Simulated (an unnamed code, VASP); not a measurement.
# Cross-check of InP between VASP and the unnamed code

One calculation is typed for both programs; each brings its own data sets and cutoff. How far apart do they land? The cell is a member of a volume series, scaled by 1.04 from a relaxed one, so a pressure remains.

Calculated with the unnamed code; plane waves, with VASP 6.6.1 beside it; single point at PBEsol.

### Step 1. The starting structure

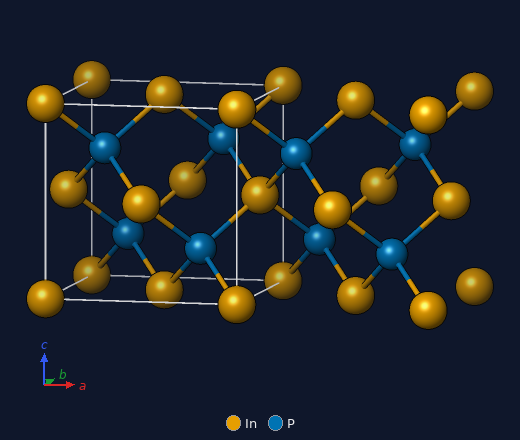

The cell as given, slightly off an axis (indium orange, phosphorus blue). 2×1×1 cells are drawn. This picture shows the conventional cell, with its axes. Bonds to atoms that aren't drawn are left out. Some periodic images of atoms are drawn too.

### Step 2. The unnamed code: single point, PBEsol

The unnamed code runs on its default PAW (the set named soft_2) files.

A single point gives forces, pressure and levels at one fixed geometry, so differences don't come from the geometry; what else differs is listed under the comparison.

File input.yaml:

```yaml
crystal:
  lattice:
    - [0.0, 2.97767572, 2.97767572]
    - [2.97767572, 0.0, 2.97767572]
    - [2.97767572, 2.97767572, 0.0]
  atoms:
    - { symbol: In, position: [0.0, 0.0, 0.0] }
    - { symbol: P, position: [0.25, 0.25, 0.25] }
hamiltonian:
  xc: pbesol
  pseudopotentials: { kind: paw }
kpoints:
  mp_grid: { grid: [10, 10, 10] }
scf:
  occupations: { method: gaussian, width: 0.05 }
  n_extra_bands: 4
output:
  forces: true
  stress: true
  eigenvalues: true
  write_density: true
  write_potential: true
  elf: true
  volumetric_format: npy
```

The run is started by

```sh
> dft run input.yaml --threads 2 --pin off --max-ram 4608MiB --backend cpu --events-out ev --progress --plain --runs-dir out
```

Numbers of over 12 decimals in the logs are rounded to 6 here.

Output:

```text
scf.n_extra_bands = 4 over 9 filled bands (N_el = 18.0): the run solves 13 bands
Engine: dft, aarch64-unknown-linux-gnu
Pseudopotentials: kind: paw
Pseudopotential: In, paw, valence charge 13, recommended cutoff 420 eV (normal), In.paw
Pseudopotential: P, paw, valence charge 5, recommended cutoff 420 eV (normal), P.paw
Functional definition: PBEsol
  exchange = pbesol_x
  correlation = pbesol_c
Crystal: 2 atoms, lattice volume = 52.803 Å³
Basis set: ecut = 420 eV, 1037 PW (Γ), exchange–correlation on 60×60×60 points (8 copies of the dense FFT grid, shifted against one another)
Bands: 13, of which v1, the nominal top of the filled ones, is band 9 counted from 1 (8 counted from 0)
Symmetry: 24 space group operations
Space group: F-43m (ITA 216), of the structure as read, at distance tolerance 3.8e-5 Å
k-points: 47 of 1000 (time reversal used)
Non-local potential: In, projectors of the file, l = 0: 2, l = 1: 2, l = 2: 2, l = 3: 2
Non-local potential: P, projectors of the file, l = 0: 2, l = 1: 2, l = 2: 2
PAW form: soft (Blöchl's): semilocal exchange-correlation on the pseudo side does not see the compensation charge
PAW frozen core: In, regenerated for the run's functional, and the local potential with it (the file was generated under x = pbe(κ = 0.804, μ = 0.219515), c = pbe(β = 0.066725))
PAW frozen core: P, regenerated for the run's functional, and the local potential with it (the file was generated under x = pbe(κ = 0.804, μ = 0.219515), c = pbe(β = 0.066725))
PAW one-centre angular grid: In, 590 points (default); XC on 64 Gauss nodes
PAW one-centre angular grid: P, 110 points (default); XC on 64 Gauss nodes
Initial density: superposition of atomic densities (neutral atoms: chi_scale 0, normalization atom), corrected by the library's trained network
Initial wavefunctions: pseudopotential atomic-orbital guess
Functional: x = pbesol(κ = 0.804, μ = 0.123457), c = pbesol(β = 0.046)
SCF iter   1: F=—  HF=-6265.861502 eV  |F-HF|=—  |Δ(HF+E_count)|=         —  Δρ=5.40e-3  dr2=2.84e-2  ethr=1.77e-3  ⟨swp⟩=6.4  Hψ=4070  notcnv=0
preconditioner: auto → none  [insulator: Δε(μ)=0.313 eV  Ē_g=14.436 eV  σ=0.050 eV  W_gap=1.00  n_scr=14 (ndim 8)  ℏωp=21.7 eV  f_vac=0.029  D(μ)=0.00/eV (n_scr^D=0)  ε∞_Penn≈3.3]
SCF iter   2: F=—  HF=-6265.851791 eV  |F-HF|=—  |Δ(HF+E_count)|=   9.71e-3  Δρ=1.82e-3  dr2=1.74e-3  ethr=1.58e-4  ⟨swp⟩=2.8  Hψ=1344  notcnv=0
SCF iter   3: F=—  HF=-6265.851370 eV  |F-HF|=—  |Δ(HF+E_count)|=   4.21e-4  Δρ=5.26e-4  dr2=1.83e-4  ethr=9.67e-6  ⟨swp⟩=2.0  Hψ=1116  notcnv=0
SCF iter   4: F=—  HF=-6265.851397 eV  |F-HF|=—  |Δ(HF+E_count)|=   2.70e-5  Δρ=2.64e-4  dr2=4.12e-5  ethr=1.02e-6  ⟨swp⟩=2.1  Hψ=724  notcnv=0
SCF iter   5: F=—  HF=-6265.851412 eV  |F-HF|=—  |Δ(HF+E_count)|=   1.50e-5  Δρ=5.55e-5  dr2=2.50e-6  ethr=2.29e-7  ⟨swp⟩=2.3  Hψ=760  notcnv=0
SCF iter   6: F=-6265.851413 eV  HF=-6265.851413 eV  |F-HF|=7.82e-9  |Δ(HF+E_count)|=   4.69e-7  Δρ=6.04e-6  dr2=1.66e-8  ethr=5.56e-10  ⟨swp⟩=10.4  Hψ=5140  notcnv=0
SCF 1 converged in 6 iterations: F = -6265.851413 eV  dr2 = 1.66e-8
  greatest PAW one-centre occupation: 0.981 electrons in one spin orbital (limit 2), on the In atom at site 0 (counted from 0), in its partial waves of l = 2
SCF converged after 6 iterations
Free energy (F): -6265.851413 eV
Harris-Foulkes:  -6265.851413 eV  (|F-HF|=7.82e-9)
Internal energy: -6265.851413 eV  (E = F + TS)
E sigma→0 (E₀):  -6265.851413 eV
Fermi energy:    6.483342 eV
--- Per-component energies (eV) ---
  E_band       = -62.594330
  E_kinetic    = 312.119242
  E_local      = -1427.836226  (includes V_loc(G=0)·N_el)
  E_nonlocal   = 402.616196
  E_hartree    = 560.758773
  E_xc         = -273.454877
  E_vxc        = -159.304911  (∫ρ·V_xc dr)
  E_paw        = -4638.968107  (= ΣΔE_a)
  E_vpaw       = -311.708310  (= ΣTr[D̂ρ^β])
  E_aug_tail   = 0.000028  (compensation charges beyond the density's cutoff)
  E_ewald      = -1201.368440
  E_core_change = 0.281999  (= ΣΔE_core)
  E_smearing   = -0.000000  (= −TS)
  E_closure    = 0.000000  (closes the sum)
  Σ components = -6265.851413   (vs F -6265.851413, Δ=0.00e0)
--- Forces (eV/Å), atoms counted from 1 ---
  atom   1  In     0.00000000    -0.00000000     0.00000000
  atom   2  P     -0.00000000     0.00000000     0.00000000
  max |Σ_I F_I| component: 1.30e-16 eV/Å
--- Stress (GPa, compression-positive) ---
       -2.380563       0.000000      -0.000000
        0.000000      -2.380563       0.000000
       -0.000000       0.000000      -2.380563
  P = ⅓ Tr σ = -2.3806 GPa (-23.806 kbar)
--- Band table (eV; the first three rows and the last of 47) ---
  k-point 0: bands = [... 5 lower, -4.9257, 6.2999, 6.2999, 6.2999, 6.6594, 10.3108, 10.3108, 10.3108]
  k-point 1: bands = [... 5 lower, -4.8185, 5.0786, 6.1835, 6.1835, 7.5387, 10.3464, 10.4885, 10.4885]
  k-point 2: bands = [... 5 lower, -4.5105, 3.6117, 5.9184, 5.9184, 7.8978, 10.8475, 10.8475, 10.8919]
  k-point 46: bands = [... 5 lower, -2.6629, 0.8177, 3.5495, 3.5923, 9.9860, 10.1383, 12.2278, 12.7164]
```

Run time: 3.8 s. Hardware: 2 threads of Arm Neoverse N1, shared host; peak memory 0.34 GiB.

In the SCF lines HF is the Harris–Foulkes energy and dr2 the Hartree energy of the density residual, in eV; the loop may stop once dr2 is under the threshold and the program's other checks hold. Hψ counts applications of the Hamiltonian.

The run ends at a pressure of -2.38 GPa.

### Step 3. VASP: single point, PBEsol

The same cell, functional, mesh and smearing now go to VASP, with its own data sets and cutoff.

Lines of VASP's logs that name or quote its potential files are left out.

The input asks for a relaxation, which ended at its first step since no free force or stress exceeded the threshold; so it serves as a single point.

File INCAR:

```
SYSTEM = InP
PREC = Accurate
ENCUT = 400
EDIFF = 1E-08
NELM = 100
ISMEAR = 0
SIGMA = 0.05
LREAL = .FALSE.
ALGO = Normal
GGA = PS
NBANDS = 15
LORBIT = 11
LWAVE = .FALSE.
LCHARG = .FALSE.
KPAR = 12
IBRION = 2
NSW = 30
ISIF = 4
EDIFFG = -0.002
```

File POSCAR:

```
InP
1.0
    0.0000000000      2.9776757178      2.9776757178
    2.9776757178      0.0000000000      2.9776757178
    2.9776757178      2.9776757178      0.0000000000
In P
1 1
Direct
    0.0000000000      0.0000000000      0.0000000000
    0.2500000000      0.2500000000      0.2500000000
```

File KPOINTS:

```
Automatic mesh
0
Gamma
10 10 10
0 0 0
```

PAW data sets: In_d and P (PBE family, release 64).

The run is started by

```sh
> mpirun -np 12 vasp_std
```

Output:

```text
[banner, memory and clock lines left out]
running   12 mpi-ranks, on    1 nodes
 distrk:  each k-point on    1 cores,   12 groups
 distr:  one band on    1 cores,    1 groups

 POSCAR found type information on POSCAR InP
 POSCAR found :  2 types and       2 ions
|                                                                             |
|           W    W    AA    RRRRR   N    N  II  N    N   GGGG   !!!           |
|           W    W   A  A   R    R  NN   N  II  NN   N  G    G  !!!           |
|           W    W  A    A  R    R  N N  N  II  N N  N  G       !!!           |
|           W WW W  AAAAAA  RRRRR   N  N N  II  N  N N  G  GGG   !            |
|           WW  WW  A    A  R   R   N   NN  II  N   NN  G    G                |
|           W    W  A    A  R    R  N    N  II  N    N   GGGG   !!!           |
|                                                                             |
|     For optimal performance we recommend to set                             |
|       NCORE = 2 up to number-of-cores-per-socket                            |
|     NCORE specifies how many cores store one orbital (NPAR=cpu/NCORE).      |
|     This setting can greatly improve the performance of VASP for DFT.       |
|     The default, NCORE=1 might be grossly inefficient on modern             |
|     multi-core architectures or massively parallel machines. Do your        |
|     Unfortunately you need to use the default for GW and RPA                |
|     calculations (for HF NCORE is supported but not extensively tested      |
|     yet).                                                                   |
|                                                                             |

|                                                                             |
|               ----> ADVICE to this user running VASP <----                  |
|                                                                             |
|     You enforced a specific xc type in the INCAR file but a different       |
|     [... a line on the potential file left out ...]
|     I HOPE YOU KNOW WHAT YOU ARE DOING!                                     |
|                                                                             |

 LDA part: xc-table for (Slater+PW92), standard interpolation
 POSCAR, INCAR and KPOINTS ok, starting setup
 FFT: planning ... GRIDC
 FFT: planning ... GRID_SOFT
 FFT: planning ... GRID
 WAVECAR not read
 entering main loop
       N       E                     dE             d eps       ncg     rms          rms(c)
DAV:   1     0.102109820475E+03    0.10211E+03   -0.73300E+03  1447   0.107E+03
DAV:   2    -0.267209128506E+01   -0.10478E+03   -0.10065E+03  1543   0.275E+02
DAV:   3    -0.934512803217E+01   -0.66730E+01   -0.66438E+01  1858   0.736E+01
DAV:   4    -0.951711980047E+01   -0.17199E+00   -0.17192E+00  1809   0.130E+01
DAV:   5    -0.952511923768E+01   -0.79994E-02   -0.79992E-02  2115   0.228E+00    0.506E+00
DAV:   6    -0.917267943048E+01    0.35244E+00   -0.58820E-01  2237   0.135E+01    0.298E+00
DAV:   7    -0.914320179270E+01    0.29478E-01   -0.13268E-01  2055   0.322E+00    0.107E+00
DAV:   8    -0.914059275232E+01    0.26090E-02   -0.12716E-02  1859   0.138E+00    0.273E-01
DAV:   9    -0.914083087201E+01   -0.23812E-03   -0.12646E-03  1858   0.456E-01    0.146E-01
DAV:  10    -0.914087122940E+01   -0.40357E-04   -0.14295E-04  2145   0.978E-02    0.961E-02
DAV:  11    -0.914089863586E+01   -0.27406E-04   -0.28414E-05  1726   0.538E-02    0.125E-02
DAV:  12    -0.914089930091E+01   -0.66505E-06   -0.67618E-06  1907   0.431E-02    0.118E-02
DAV:  13    -0.914089935806E+01   -0.57149E-07   -0.49247E-07  1725   0.501E-03    0.964E-03
DAV:  14    -0.914089947903E+01   -0.12097E-06   -0.20397E-07  1606   0.429E-03    0.142E-03
DAV:  15    -0.914089945558E+01    0.23444E-07   -0.93562E-09  1647   0.893E-04    0.116E-03
DAV:  16    -0.914089945796E+01   -0.23792E-08   -0.97005E-10   992   0.307E-04
   1 F= -.91408995E+01 E0= -.91408995E+01  d E =-.914090E+01
 curvature:   0.00 expect dE= 0.000E+00 dE for cont linesearch  0.000E+00
 trial: gam= 0.00000 g(F)=  0.225E-47 g(S)=  0.295E-32 ort = 0.000E+00 (trialstep = 0.100E+01)
 search vector abs. value=  0.100E-09
 reached required accuracy - stopping structural energy minimisation
```

Hardware: 12 MPI ranks of Intel Xeon Platinum 8488C (Sapphire Rapids), shared host.

OUTCAR, selected parts (step 3):

```text
ion  position               nearest neighbor table
   1  0.000  0.000  0.000-   2 2.58   2 2.58   2 2.58   2 2.58
   2  0.250  0.250  0.250-   1 2.58   1 2.58   1 2.58   1 2.58

  LATTYP: Found a face centered cubic cell.
 ALAT       =     5.9553514356

 Subroutine GETGRP returns: Found 24 space group operations
 (whereof 24 operations were pure point group operations)

The static configuration has the point symmetry T_d .

 Found     47 irreducible k-points:

   k-points           NKPTS =     47   k-points in BZ     NKDIM =     47   number of bands    NBANDS=     15

   dimension x,y,z NGX =    28 NGY =   28 NGZ =   28
   dimension x,y,z NGXF=    56 NGYF=   56 NGZF=   56

   ENCUT  =  400.0 eV  29.40 Ry    5.42 a.u.   6.87  6.87  6.87*2*pi/ulx,y,z

   NELECT =      18.0000    total number of electrons

 k-points in reciprocal lattice and weights: Automatic mesh
   0.00000000  0.00000000  0.00000000       0.001
   0.10000000  0.00000000  0.00000000       0.008
   0.20000000  0.00000000  0.00000000       0.008
   0.30000000  0.00000000  0.00000000       0.008
   0.40000000  0.00000000  0.00000000       0.008
   0.50000000  0.00000000  0.00000000       0.004
   0.10000000  0.10000000  0.00000000       0.006
   0.20000000  0.10000000  0.00000000       0.024
   0.30000000  0.10000000  0.00000000       0.024
[...]
-0.30000000  0.40000000  0.20000000       0.024
  -0.30000000  0.50000000  0.20000000       0.012

 average (electrostatic) potential at core
       1 -95.9495       2 -83.2305

 E-fermi :   4.7630

 k-point     1 :       0.0000    0.0000    0.0000
  band No.  band energies     occupation
    ...
      5      -9.3454      2.00000
      6      -6.6476      2.00000
      7       4.5808      2.00000
      8       4.5808      2.00000
      9       4.5808      2.00000
     10       4.9382      0.00000
     11       8.5951      0.00000
     12       8.5951      0.00000
     13       8.5951      0.00000
     14      12.7173      0.00000
    ...

 k-point     2 :       0.1000    0.0000    0.0000
  band No.  band energies     occupation
    ...
      5      -9.3454      2.00000
      6      -6.5403      2.00000
      7       3.3582      2.00000
      8       4.4642      2.00000
      9       4.4642      2.00000
     10       5.8179      0.00000
     11       8.6303      0.00000
     12       8.7732      0.00000
     13       8.7732      0.00000
     14      13.2855      0.00000
    ...

 k-point     3 :       0.2000    0.0000    0.0000
  band No.  band energies     occupation
    ...
      5      -9.3445      2.00000
      6      -6.2319      2.00000
      7       1.8906      2.00000
      8       4.1988      2.00000
      9       4.1988      2.00000
     10       6.1764      0.00000
     11       9.1330      0.00000
     12       9.1330      0.00000
     13       9.1756      0.00000
     14      13.0186      0.00000
    ...

  Total       -0.7848808     -0.7848808     -0.7848808      0.0000000      0.0000000      0.0000000
  in kB      -23.8150813    -23.8150813    -23.8150813      0.0000000      0.0000000      0.0000000
  external PRESSURE =     -23.8150813 kB  Pullay stress =       0.0000000 kB

  energy-cutoff  :      400.00
  volume of cell :       52.80
      direct lattice vectors                 reciprocal lattice vectors
     0.000000000  2.977675718  2.977675718    -0.167916203  0.167916203  0.167916203
     2.977675718  0.000000000  2.977675718     0.167916203 -0.167916203  0.167916203
     2.977675718  2.977675718  0.000000000     0.167916203  0.167916203 -0.167916203

 POSITION                                       TOTAL-FORCE (eV/Angst)
 -----------------------------------------------------------------------------------
      0.00000      0.00000      0.00000        -0.000000      0.000000      0.000000
      1.48884      1.48884      1.48884         0.000000     -0.000000     -0.000000
 -----------------------------------------------------------------------------------
    total drift:                                0.000000      0.000000      0.000001

  FREE ENERGIE OF THE ION-ELECTRON SYSTEM (eV)
  ---------------------------------------------------
  free  energy   TOTEN  =        -9.1408994580 eV

  energy  without entropy=       -9.1408994577  energy(sigma->0) =       -9.14089946

 reached required accuracy - stopping structural energy minimisation

 total charge
# of ion       s       p       d       tot
------------------------------------------
    1        0.828   0.726   9.893  11.447
    2        1.033   1.449   0.000   2.482
--------------------------------------------------
tot          1.861   2.175   9.893  13.929

[... 3 further parts left out ...]
```

CONTCAR:

```
InP
   1.00000000000000
     0.0000000000000000    2.9776757178000000    2.9776757178000000
     2.9776757178000000    0.0000000000000000    2.9776757178000000
     2.9776757178000000    2.9776757178000000    0.0000000000000000
  In              P
     1     1
Direct
     0.0000000000000000    0.0000000000000000    0.0000000000000000
     0.2500000000000000    0.2500000000000000    0.2500000000000000
```

### Step 4. Differences

Known differences besides the PAW data sets themselves: the cutoff is 420 eV in the unnamed code and 400 eV in VASP; the unnamed code makes its cores anew for this functional, VASP keeps those of its PBE data sets; VASP leaves aspherical gradient terms in its spheres out (LASPH is not set), the unnamed code keeps them. Total energies have different zeros and are not compared.

Compared:

```
              quantity  unnamed  VASP  difference
        pressure (GPa)   -2.38  -2.38        0.00
gap on the k mesh (eV)   0.360  0.357      +0.002
```

The unnamed code's pressure holds a Pulay correction of 0.03 GPa; VASP's holds none.

### Step 5. Looking for the cause

An all-electron run, which needs no data sets, serves as referee.

```
                              run  difference in gap on the k mesh (eV)
                         as above                                0.0022
The unnamed code's all-electron LAPW method                                0.0010
```

The further unnamed-code run took 18 s on 2 threads of Arm Neoverse N1, shared host.

### Step 6. The unnamed code: single point, PBEsol

With cell and atoms fixed, the geometry can't cause a difference; cores, projectors, grids and the points listed under the comparison can. The cell compared in this pair holds 53.82 Å³, against 52.80 Å³ for the pair before.

The cell is a member of a volume series, scaled by 1.06 from a relaxed one, so a pressure remains.

input.yaml, the sections that differ from step 2:

```yaml
crystal:
  lattice:
    - [0.0, 2.99664232, 2.99664232]
    - [2.99664232, 0.0, 2.99664232]
    - [2.99664232, 2.99664232, 0.0]
  atoms:
    - { symbol: In, position: [0.0, 0.0, 0.0] }
    - { symbol: P, position: [0.25, 0.25, 0.25] }
output:
  forces: true
  stress: true
  eigenvalues: true
# hamiltonian, kpoints, scf: as in step 2
```

The run is started by

```sh
> dft run input.yaml --threads 2 --pin off --max-ram 4608MiB --backend cpu --events-out ev --progress --plain --runs-dir out
```

Output:

```text
[...]
Crystal: 2 atoms, lattice volume = 53.819 Å³
Basis set: ecut = 420 eV, 1067 PW (Γ), exchange–correlation on 60×60×60 points (8 copies of the dense FFT grid, shifted against one another)
Bands: 13, of which v1, the nominal top of the filled ones, is band 9 counted from 1 (8 counted from 0)
Symmetry: 24 space group operations
[...]
k-points: 47 of 1000 (time reversal used)
[...]
--- Band table (eV; the first three rows and the last of 47) ---
  k-point 0: bands = [... 5 lower, -5.0315, 6.0731, 6.0731, 6.0731, 6.3306, 10.0812, 10.0812, 10.0812]
  k-point 1: bands = [... 5 lower, -4.9276, 4.8360, 5.9605, 5.9605, 7.2394, 10.1083, 10.2545, 10.2545]
  k-point 2: bands = [... 5 lower, -4.6291, 3.3999, 5.7033, 5.7033, 7.6103, 10.6066, 10.6066, 10.6255]
  k-point 46: bands = [... 5 lower, -2.8531, 0.6640, 3.3963, 3.4438, 9.7568, 9.8525, 11.9484, 12.4677]
[key lines of the parts left out:]
SCF converged after 6 iterations
Free energy (F): -6265.833073 eV
Fermi energy:    6.206856 eV
P = ⅓ Tr σ = -3.3875 GPa (-33.875 kbar)
```

It took 2.8 s on 2 threads; peak memory 0.34 GiB.

The run ends at a pressure of -3.39 GPa.

[end of part 1 of 2]

[Lines on the potential files, build, host, timing and source positions are cut from VASP's logs without a mark.]

[Logs are printed without paths, hosts, clocks, repeated set-up lines and the standing remarks that a program may print on its own settings, such as how far it seeks lower states.]

[Hosts, paths, dates, database ids (printed as entryN), source tags and the programs' standing remarks are cut or masked in the printed files.]
